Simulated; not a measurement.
# Angle-resolved view of bilayer T-SnO2, part 2 of 3

Aim: the bands that angle-resolved photoemission would see on bilayer T-SnO2, and the vacuum level.

DFT, PBEsol, plane-wave PAW, default files, scalar-relativistic (the session's first sound run).

So far, gap on the k-mesh (eV): step 3 (relaxation) 2.11.

## Step 4: Bands by layer

This is the main run. States are solved along the surface zone's path and weighed by where they lie along the normal, since photoemission sees the top layers.

Contents of input.yaml:

```yaml
crystal:
  lattice:
    - [3.2341861503, 0.0, 0.0]
    - [-1.6170930752, 2.8008873667, 0.0]
    - [0.0, 0.0, 21.8313392589]
  atoms:
    - { symbol: O, position: [0.6666666667, 0.3333333333, 0.6393103293] }
    - { symbol: Sn, position: [0.0, 1.0, 0.5941898552] }
    - { symbol: O, position: [0.3333333333, 0.6666666667, 0.5498452926] }
    - { symbol: O, position: [0.0, 0.0, 0.4501547074] }
    - { symbol: Sn, position: [0.3333333333, 0.6666666667, 0.4058101448] }
    - { symbol: O, position: [0.6666666667, 0.3333333333, 0.3606896707] }
kpoints:
  mp_grid: { grid: [12, 12, 1] }
scf:
  occupations: { method: fermi_dirac, width: 0.02 }
  n_extra_bands: 8
hamiltonian:
  xc: pbesol
  pseudopotentials: { kind: paw }
output:
  forces: true
  write_potential: true
  volumetric_format: []
  efg: { contact_densities: true }
  dos:
    projected: true
    de: 0.05
    e_range: [-30, 12]
    method: { smearing: { sigma: 0.12, scheme: gaussian } }
  eigenstates:
    kpoints:
      - [0.33333333, 0.33333333, 0.0]
      - [0.31666667, 0.31666667, 0.0]
      - [0.3, 0.3, 0.0]
      - [0.28333333, 0.28333333, 0.0]
      - [0.26666667, 0.26666667, 0.0]
      - [0.25, 0.25, 0.0]
      # [... 40 more points ...]
      - [0.36666667, 0.26666667, 0.0]
      - [0.35, 0.3, 0.0]
    e_range: [-8.0, 6.0]
    unfold:
      supercell_matrix: [[1, 0, 0], [0, 1, 0], [0, 0, 1]]
      layers: { axis: 3, edges: [0.16032, 0.421771, 0.578229, 0.578687, 0.83968] }
```

Started as:

```
$ dft run input.yaml --threads 2 --pin off --max-ram 4096MiB --backend cpu --events-out ev --progress --plain --runs-dir out
```

Numbers of over 12 decimals in the logs are rounded to 6 here.

What it wrote:

```text
[...]
Sn: output.efg is read without spin–orbit coupling, which moves field gradients at and beside such atoms by some per cent and up to a factor of two; PAW files take it under magnetization.noncollinear and magnetization.spin_orbit
[...]
Crystal: 6 atoms, lattice volume = 197.761 Å³
Basis set: ecut = 420 eV, 3949 PW (Γ), exchange–correlation on 48×48×300 points (8 copies of the dense FFT grid, shifted against one another)
Bands: 34, of which v1, the nominal top of the filled ones, is band 26 counted from 1 (25 counted from 0)
Symmetry: 12 space group operations
[...]
k-points: 19 of 144
[...]
SCF iter   1: F=—  HF=-14142.040638 eV  |F-HF|=—  |Δ(HF+E_count)|=         —  Δρ=1.02e-2  dr2=1.77e-1  ethr=1.77e-3  ⟨swp⟩=9.7  Hψ=3600  notcnv=0
[...]
SCF iter   9: F=-14141.993226 eV  HF=-14141.993226 eV  |F-HF|=5.22e-9  |Δ(HF+E_count)|=   6.92e-8  Δρ=1.46e-6  dr2=6.56e-9  ethr=1.92e-10  ⟨swp⟩=21.3  Hψ=6502  notcnv=0
SCF 1 converged in 9 iterations: F = -14141.993226 eV  dr2 = 6.56e-9
[...]
SCF converged after 9 iterations
Free energy (F): -14141.993226 eV
[...]
Internal energy: -14141.993226 eV  (E = F + TS)
E sigma→0 (E₀):  -14141.993226 eV
Fermi energy:    -0.832306 eV
[...]
--- Forces (eV/Å), atoms counted from 1 ---
  atom   1  O      0.00000000    -0.00000000     0.02089210
  atom   2  Sn     0.00000000     0.00000000     0.06758953
  atom   3  O     -0.00000000     0.00000000     0.01081832
  atom   4  O      0.00000000    -0.00000000    -0.01081832
  atom   5  Sn    -0.00000000    -0.00000000    -0.06758953
  atom   6  O     -0.00000000     0.00000000    -0.02089210
  max |Σ_I F_I| component: 9.18e-18 eV/Å
--- PAW observables at the nuclei: V_zz in 10²¹ V/m², potentials from the cell's mean, atoms counted from 1 ---
  atom   1  O  V_zz =    -7.296395   η = 0.0000   by run symmetry: allowed
            electrostatic potential = -614.361028 V   contact ρ = 2145.499096 e/Å³
  atom   2  Sn V_zz =   +14.082748   η = 0.0000   by run symmetry: allowed
            electrostatic potential = -8161.734371 V   contact ρ = 1234469.870523 e/Å³
  atom   3  O  V_zz =    -6.639580   η = 0.0000   by run symmetry: allowed
            electrostatic potential = -614.324584 V   contact ρ = 2145.525531 e/Å³
  atom   4  O  V_zz =    -6.639580   η = 0.0000   by run symmetry: allowed
            electrostatic potential = -614.324584 V   contact ρ = 2145.525531 e/Å³
  atom   5  Sn V_zz =   +14.082748   η = 0.0000   by run symmetry: allowed
            electrostatic potential = -8161.734371 V   contact ρ = 1234469.870523 e/Å³
  atom   6  O  V_zz =    -7.296395   η = 0.0000   by run symmetry: allowed
            electrostatic potential = -614.361028 V   contact ρ = 2145.499096 e/Å³
--- Band table (eV; the first three rows and the last of 19) ---
  k-point 0: bands = [... 22 lower, -2.9345, -2.8646, -2.8646, -2.2328, 0.1886, 1.2858, 3.6332, 3.8556, ... 4 higher]
  k-point 1: bands = [... 22 lower, -2.8423, -2.7420, -2.6507, -2.1014, 0.5993, 1.5134, 3.8910, 4.0798, ... 4 higher]
  k-point 2: bands = [... 22 lower, -2.7258, -2.5844, -2.4651, -1.9887, 1.4920, 2.0827, 4.4620, 4.6375, ... 4 higher]
  k-point 18: bands = [... 22 lower, -2.3079, -2.2509, -2.2509, -2.0559, 4.2316, 4.2316, 7.5865, 7.5865, ... 4 higher]
```

It took 27 s on 2 threads of AMD EPYC 7R43, shared host; peak memory 0.58 GiB.

Numbers from this step:

```
free energy                                                         : -14141.9932 eV
Fermi energy                                                        : -0.8323 eV
gap on the k-mesh                                                   : 2.111 eV
zero of energy                                                      : valence-band maximum
share of occupied states in no projected shell                      : 0.005 of the occupied states in the window
ionisation potential, upper face                                    : 8.155 eV
upper vacuum level less the lowest empty level (Kohn–Sham affinity) : 6.045 eV
ionisation potential, lower face                                    : 8.155 eV
```

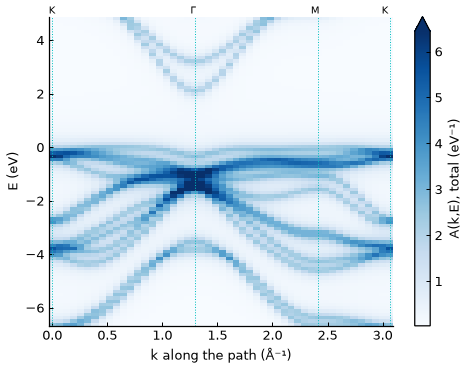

A(k,E), total over k along the path and E. Zero: valence-band maximum.

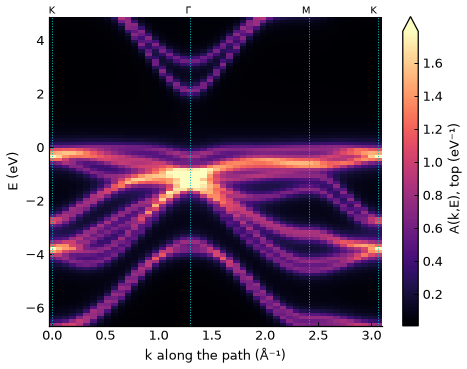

A(k,E), top over k along the path and E. Zero: valence-band maximum.

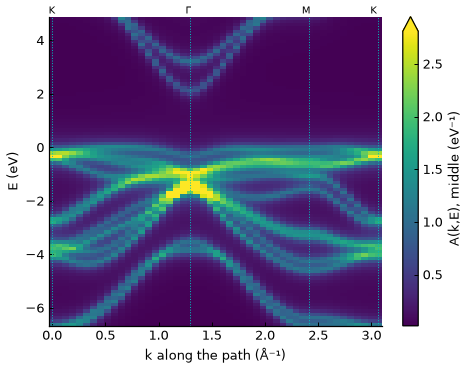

A(k,E), middle over k along the path and E. Zero: valence-band maximum.

Peaks of A(k,E) at the labelled points: for each region the eleven nearest the zero at most, each over 6 % of that point's highest, and the highest may be left out; weight and spread sum the levels within three half widths or 0.3 eV, so near peaks share levels. Peaks of the spectral function, the first 40 of 56 rows:

```tsv
point	weight on	E (eV)	A (1/eV)	weight near the peak	rms spread of levels (eV)
K	total	-3.81	5.702	4	0.157
K	total	-2.75	4.445	2	0
K	total	-0.33	6.928	4	0.096
K	top	-3.81	1.856	1.112	0.127
K	top	-2.75	1.251	0.563	0
K	top	-0.35	1.823	1.118	0.106
K	middle	-4.03	1.909	1.767	0.187
K	middle	-3.81	1.978	1.767	0.187
K	middle	-2.75	1.939	0.872	0
K	middle	-0.33	3.279	1.757	0.079
Γ	total	-3.85	2.53	2	0.173
Γ	total	-3.51	2.556	2	0.173
Γ	total	-1.37	9.283	9	0.24
Γ	total	-0.99	9.297	7	0.193
Γ	total	-0.31	2.744	1	0
Γ	total	2.11	2.218	1	0
Γ	total	3.21	2.204	1	0
Γ	top	-3.83	0.68	0.574	0.173
Γ	top	-3.51	0.774	0.574	0.173
Γ	top	-1.37	2.333	2.42	0.223
Γ	top	-0.99	2.989	2.119	0.186
Γ	top	-0.31	0.862	0.32	0
Γ	top	2.11	0.717	0.325	0
Γ	top	3.21	0.593	0.268	0
Γ	middle	-3.85	1.164	0.848	0.172
Γ	middle	-3.51	1.001	0.848	0.172
Γ	middle	-1.41	4.672	3.27	0.176
Γ	middle	-0.97	3.321	2.753	0.2
Γ	middle	-0.31	1.015	0.359	0
Γ	middle	2.11	0.779	0.347	0
Γ	middle	3.21	1.012	0.461	0
M	total	-6.35	2.533	2	0.166
M	total	-4.59	2.543	2	0.18
M	total	-4.25	2.584	2	0.18
M	total	-3.31	3.104	2	0.101
M	total	-3.19	3.093	2	0.101
M	total	-1.57	2.512	1	0
M	total	-1.05	2.993	3	0.197
M	total	-0.63	5.242	4	0.23
M	total	-0.05	2.735	2	0.195
```

The DOS has structure finer than the step of the table below, so its rows give means over 2 eV, whole bins alone (the curve runs from -22.4 to 9.41 eV). Peaks (eV: height): total -19.6: 41.6, -15.1: 7.18, -0.5: 9.60; O 2p -3.3: 3.69, -1.8: 4.44, -0.5: 9.35, -0.1: 7.84; Sn 5p 7.1: 1.63, 7.6: 1.64, 7.9: 1.82, 8.8: 1.86; Sn 5s -17.7: 0.353, -6.6: 1.40, 4.0: 0.444, 5.4: 1.53; O 2s -20.4: 1.31, -16.9: 2.19, -15.1: 5.48.

The DOS by E, zero at the valence-band maximum; means over each step; values in states/eV/cell:

```tsv
E (eV)	total	O 2p	Sn 5p	Sn 5s	O 2s	Sn 4d
-20	10.00	0.0816	0.0513	0.0207	0.363	9.48
-18	1.02	0.0165	0.159	0.130	0.619	0.0883
-16	2.69	0.0222	0.330	0.0355	2.00	0.299
-14	0.291	0.00185	0.00823	0.00785	0.222	0.0502
-12	0	0	0	0	0	0
-10	0	0	0	0	0	0
-8	3.7e-4	2.0e-4	0	1.7e-4	0	0
-6	1.55	0.832	0.00306	0.606	0.0962	0.00548
-4	3.18	2.31	0.541	0.118	0.166	0.0156
-2	3.37	2.94	0.303	0.00962	0.0600	0.0212
0	3.90	3.78	0.0198	0.00411	0.00941	0.0337
2	0.0512	0.0165	0.00156	0.0237	0.00819	8.2e-5
4	0.692	0.284	0.0312	0.292	0.0668	7.3e-4
6	1.78	0.602	0.372	0.632	0.0926	0.00127
8	2.10	0.197	1.18	0.0349	0.160	0.00108
```

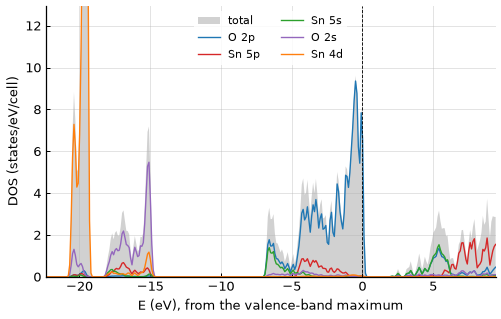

DOS against E. The peaks of deep states run off the scale.

Simulated valence spectra by photon energy, shown to 13 eV, since a deeper line would dwarf them at some energies; the 100 % can be that line's tail at the edge; this run's widths, added to any smearing of the DOS itself: Gaussian 0.6 eV, Lorentzian 0.1 eV plus 0.08 an eV of depth. Intensity against binding energy, zero at the valence-band maximum; values in % of the maximum within 13 eV:

```tsv
binding energy (eV)	150 eV	400 eV	1486.7 eV	5950 eV
-1	2.34	4.16	8.50	2.80
0	63.4	63.9	49.2	11.3
1	72.8	76.0	70.7	20.3
2	42.0	47.9	58.6	26.8
3	39.4	49.4	73.7	39.8
4	38.9	55.7	99.8	63.5
5	15.4	28.1	65.2	53.6
6	16.2	31.9	87.0	89.4
7	8.53	19.0	55.8	53.1
8	2.11	8.79	27.1	13.3
9	1.47	8.87	28.0	10.2
10	1.47	10.5	33.4	10.8
11	1.80	13.4	42.4	13.2
12	2.61	18.6	57.7	17.9
```

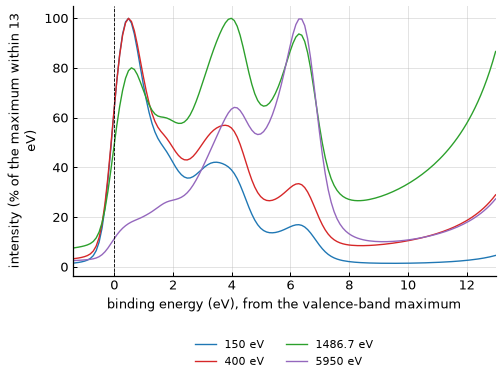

Intensity against binding energy.

Maxima picked by a test of local sharpness, so broad peaks and shoulders can be missing; peaks within 0.45 eV of a curve's cut are left out. Valence peaks, by row:

```tsv
photon energy (eV)	binding energy (eV)	height (% of the maximum within 13 eV)	main shell	its share (%)
150	19.76	16.26	O 2s	48.75
150	15.36	38.14	O 2s	97.02
150	6.26	16.98	O 2p	73.63
150	3.46	42.1	O 2p	89.58
150	0.4604	100	O 2p	99.17
400	19.71	763.6	Sn 4d	96.8
400	15.41	168	O 2s	62.41
400	6.26	33.48	O 2p	34.33
400	3.76	56.96	O 2p	57.69
400	0.5104	100	O 2p	88.27
1487	19.66	2794	Sn 4d	98.19
1487	15.46	443.2	Sn 4d	51.25
1487	6.31	93.78	Sn 5s	61.02
1487	3.96	100	Sn 5p	29.82
1487	0.6104	80.08	O 2p	45.84
5950	19.66	713.9	Sn 4d	96.45
5950	15.46	154.9	O 2s	54.2
5950	6.36	100	Sn 5s	88.8
5950	4.11	64.2	Sn 5p	41.05
```

The planar mean, electrostatic potential oscillates, so the rows of the table below give means over windows of 2 Å about each position, cut where the curve ends. Its maxima inside the range that stand out by 2 % of the span (Å: eV): 8.9: -0.942, 10.9: 7.11, 13.0: -0.942. Its minima: 8.2: -7.83, 9.6: -8.00, 12.2: -8.00, 13.7: -7.83.

From the valence-band maximum. Planar mean, electrostatic potential against z; means over each step:

```tsv
z (Å)	planar mean, electrostatic potential (eV)
0	8.16
2	8.16
4	8.15
6	8.00
8	-1.82
10	-0.734
12	-1.43
14	-1.10
16	8.07
18	8.15
20	8.16
```

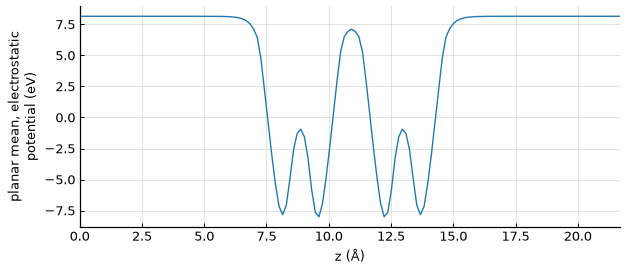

Planar mean, electrostatic potential, plotted against z.

The intensity has structure finer than the step of the table below, so its rows give means over 2 eV, whole bins alone (the curve runs from -22.4 to 1.41 eV). Peaks (eV: height): O K -0.5: 99.9; O K, E along x -0.8: 80.6; O K, E along y -0.8: 80.6; O K, E along z -0.3: 166.

Shapes are the site's partial DOS without matrix elements, which overweights lines from ligand s bands. Intensity against emission energy less the core level's binding energy, zero at the valence-band maximum; means over each step; values in % of the unpolarised maximum:

```tsv
emission energy less the core level's binding energy (eV)	O K	O K, E along x	O K, E along y	O K, E along z
-20	0.777	0.742	0.742	0.845
-18	0.517	0.427	0.427	0.696
-16	0.418	0.356	0.356	0.540
-14	0.265	0.284	0.284	0.227
-12	0.282	0.320	0.320	0.205
-10	0.512	0.613	0.613	0.312
-8	2.50	3.31	3.31	0.869
-6	12.6	16.5	16.5	4.97
-4	34.1	38.6	38.6	25.2
-2	50.6	54.9	54.9	42.0
0	58.1	39.0	39.0	96.3
```

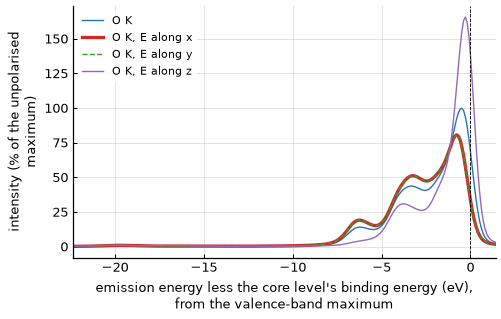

Intensity against emission energy less the core level's binding energy.

Window up to 9.4 eV. Shell moments, by row:

```tsv
element	shell	occupied states an atom	centre of occupied part (eV)	rms width of occupied part (eV)	centre up to the window's top (eV)	rms width up to the window's top (eV)
O	2s	1.766	-15.38	3.961	-13.4	7.362
O	2p	4.99	-2.338	2.587	-1.472	3.557
Sn	5s	0.9316	-8.245	4.849	-1.256	7.588
Sn	5p	1.416	-8.465	6.76	0.7759	9.241
Sn	4d	9.994	-19.43	1.765	-19.43	1.828
```

Recipe: projected DOS times atomic cross section and asymmetry factor (linear light, 30° from the polarisation), occupied states only, Fermi edge at 300 K, a Lorentzian width of 0.1 eV growing by 0.08 eV per eV of binding energy, and a resolution of 0.6 eV. Each atom is damped by exp[−depth/(λ cos θ)], θ = 75° from the normal, λ from the universal curve. Curves are cut 10 eV under the photon energy, above any shell that the free atom's threshold puts out of reach, or at the lower edge of the window: 22.4 eV at 150 eV, 22.4 eV at 400 eV, 22.4 eV at 1486.7 eV and 22.4 eV at 5950 eV. Matrix elements of the solid and inelastic losses aren't modelled, nor non-dipole terms, which matter above 3 keV.

Share of each shell in the spectrum's area (%), by photon energy:

```tsv
shell	150 eV	400 eV	1486.7 eV	5950 eV
O 2s	35.7	16.1	9.9	13.8
O 2p	58.1	8.3	1.1	0.3
Sn 5s	1.1	1.0	1.7	8.8
Sn 5p	0.4	0.7	1.4	4.5
Sn 4d	4.7	74.0	85.9	72.6
```

Cross sections used, in Mb an electron:

```tsv
shell	150 eV	400 eV	1486.7 eV	5950 eV
O 2s	0.15	0.023	9.4e-4	1.8e-5
O 2p	0.098	0.0053	6.3e-5	3.1e-7
Sn 5s	0.020	0.0053	6.1e-4	4.4e-5
Sn 5p	0.0077	0.0029	3.7e-4	1.7e-5
Sn 4d	0.036	0.054	0.0037	5.0e-5
```

Regions along c: top from 12.6 to 18.3 Å, middle from 9.2 to 12.6 Å.

States with weight above 0.08 nearest the zero at K of the zone, within the window kept, -6.7 to 4.8 eV (levels that the program groups as degenerate share a row):

```tsv
E (eV)	weight, total	weight, top	weight, middle
-6.73	2.00	0.58	0.84
-4.06	1.00	0.17	0.67
-3.82	2.00	0.74	0.51
-3.62	1.00	0.20	0.59
-2.74	2.00	0.56	0.87
-0.39	1.00	0.38	0.24
-0.33	2.00	0.39	1.22
-0.13	1.00	0.35	0.30
```

States with weight above 0.08 nearest the zero at Γ of the zone, within the window kept, -6.7 to 4.8 eV (levels that the program groups as degenerate share a row):

```tsv
E (eV)	weight, total	weight, top	weight, middle
-3.85	1.00	0.26	0.47
-3.50	1.00	0.31	0.38
-1.55	2.00	0.30	1.40
-1.37	2.00	0.51	0.97
-1.36	1.00	0.28	0.44
-1.01	2.00	0.77	0.46
-0.94	2.00	0.56	0.88
-0.31	1.00	0.32	0.36
2.11	1.00	0.33	0.35
3.21	1.00	0.27	0.46
```

States with weight above 0.08 nearest the zero at M of the zone, within the window kept, -6.7 to 4.8 eV (levels that the program groups as degenerate share a row):

```tsv
E (eV)	weight, total	weight, top	weight, middle
-4.60	1.00	0.27	0.46
-4.25	1.00	0.30	0.40
-3.35	1.00	0.25	0.50
-3.15	1.00	0.29	0.42
-1.57	1.00	0.28	0.43
-1.06	1.00	0.22	0.56
-0.68	1.00	0.29	0.42
-0.62	1.00	0.35	0.30
-0.43	1.00	0.26	0.49
-0.04	1.00	0.29	0.42
```

The largest force component on a free atom is 0.068 eV/Å. The relaxation held a dispersion term that this run leaves out, so the two needn't agree; the term doesn't enter the levels.

(Part 2 of 3 ends here.)

[Logs are printed without paths, hosts, clocks, repeated set-up lines and the standing remarks that a program may print on its own settings, such as how far it seeks lower states.]

[Hosts, paths, dates, database ids (printed as entryN), source tags and the programs' standing remarks are cut or masked in the printed files.]

[Maps of the electrostatic potential energy from the program leave out the sawtooth potential of an applied field or a dipole correction, so their vacuum need not be flat; work functions include it.]
